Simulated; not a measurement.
Input of the run:

```
crystal:
  lattice:
    - [3.6538537168, 0.0, 0.0]
    - [0.0, 3.9213962561, 0.0]
    - [0.0, 0.0, 7.5648879979]
  atoms:
    - { symbol: Ca, position: [0.0, 0.5, 0.3500700985] }
    - { symbol: Ca, position: [0.5, 0.0, 0.6499299015] }
    - { symbol: Ti, position: [0.0, 0.5, 0.9077505237] }
    - { symbol: Ti, position: [0.5, 0.0, 0.0922494763] }
    - { symbol: "N", position: [0.5, 0.5, 0.0245748138] }
    - { symbol: "N", position: [0.0, 0.0, 0.9754251862] }
    - { symbol: "N", position: [0.0, 0.5, 0.6637813629] }
    - { symbol: "N", position: [0.5, 0.0, 0.3362186371] }
basis:
  ecutwfc: 420
kpoints:
  mp_grid: { grid: [8, 8, 4] }
  band_path:
    path:
      - [[0.0, 0.0, 0.0], [0.5, 0.0, 0.0], [0.5, 0.5, 0.0], [0.0, 0.5, 0.0], [0.0, 0.0, 0.0], [0.0, 0.0, 0.5], [0.5, 0.0, 0.5], [0.5, 0.5, 0.5], [0.0, 0.5, 0.5], [0.0, 0.0, 0.5]]
      - [[0.5, 0.0, 0.0], [0.5, 0.0, 0.5]]
      - [[0.0, 0.5, 0.0], [0.0, 0.5, 0.5]]
      - [[0.5, 0.5, 0.0], [0.5, 0.5, 0.5]]
    npoints: 14
hamiltonian:
  xc: pbe
scf:
  occupations: { method: gaussian, width: 0.02 }
  n_extra_bands: 20
output:
  forces: true
  stress: true
  eigenvalues: true
  populations: true
  dos: { projected: true, de: 0.02, nscf_kmesh: { grid: [12, 12, 6] } }
  bader: true
  write_density: true
  write_potential: true
  elf: true
  volumetric_format: npy
```

Run as:
```bash
dft run input.yaml --threads 1 --pin off --max-ram 2560MiB --backend cpu --events-out ev --progress --plain --runs-dir out
```

What will the band structure look like? The path is Γ–X–S–Y–Γ–Z–U–R–T–Z|X–U|Y–T|S–R.

A semiconductor. The gap along this path is 0.75 eV and direct: both edges lie at Γ. The top valence level at Γ is a single band, not degenerate (spin aside). The next level lies only 0.11 eV lower. The top valence band spans 1.6 eV and the lowest conduction band 2.2 eV. The direct gaps are 4.08 eV at T, 3.87 eV at Y and 3.31 eV at R.

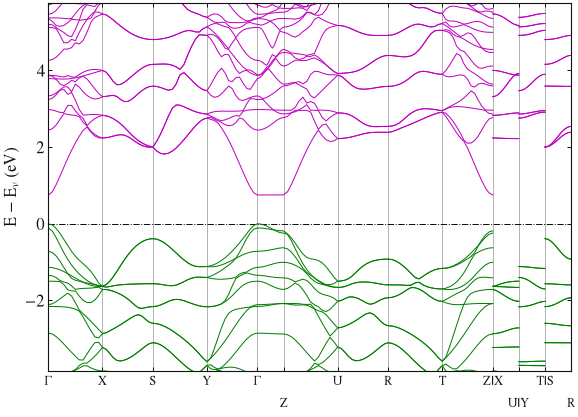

Band structure. Energies are counted from the top of the valence band.

The PBE single point behind this (8 atoms in its input) took 5.4 min of wall time on one thread of Intel Xeon at 2.5 GHz (Skylake/Cascade Lake), with a peak memory of 0.86 GiB. The host was shared, so the time is rough. The program was a development build.
